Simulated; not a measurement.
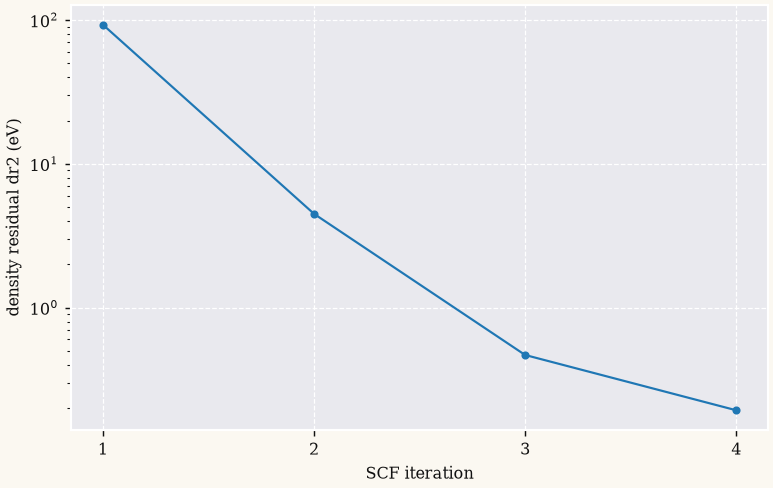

The plot shows the SCF iterations of a calculation: density residual dr2.

Ta3Ru (4 atoms in the cell), run with an electronic-structure code.

```
crystal:
  lattice:
    - [0.0, 3.1978615652, 3.1978615652]
    - [3.1978615652, 0.0, 3.1978615652]
    - [3.1978615652, 3.1978615652, 0.0]
  atoms:
    - { symbol: Ta, position: [0.25, 0.25, 0.25] }
    - { symbol: Ta, position: [0.75, 0.75, 0.75] }
    - { symbol: Ta, position: [0.5, 0.5, 0.5] }
    - { symbol: Ru, position: [0.0, 0.0, 0.0] }
basis:
  ecutwfc: 420
kpoints:
  mp_grid: { grid: [12, 12, 12], shift: [0.5, 0.5, 0.5] }
hamiltonian:
  xc: pbesol
  pseudopotentials: { kind: paw_fr }
scf:
  occupations: { method: fermi_dirac, width: 0.15 }
output:
  forces: true
  eigenvalues: true
  stress: true
magnetization:
  noncollinear: true
  spin_orbit: true
```

Command:
```bash
dft run input.yaml --threads 1 --pin off --max-ram 3072MiB --backend cpu --events-out ev --progress --plain --runs-dir out
```

Did the calculation converge?

Answer. It was still iterating, at step 4, when the time limit ended it. The residual is still falling at the last step (down to 0.19).

Run time: the run behind this (4 atoms in its input) was stopped at its time limit after 51 s of wall time on one thread of AMD EPYC 7R43 (Zen 3), with a peak memory of 1.3 GiB. The host was shared, so the time is rough. The program was a development build.
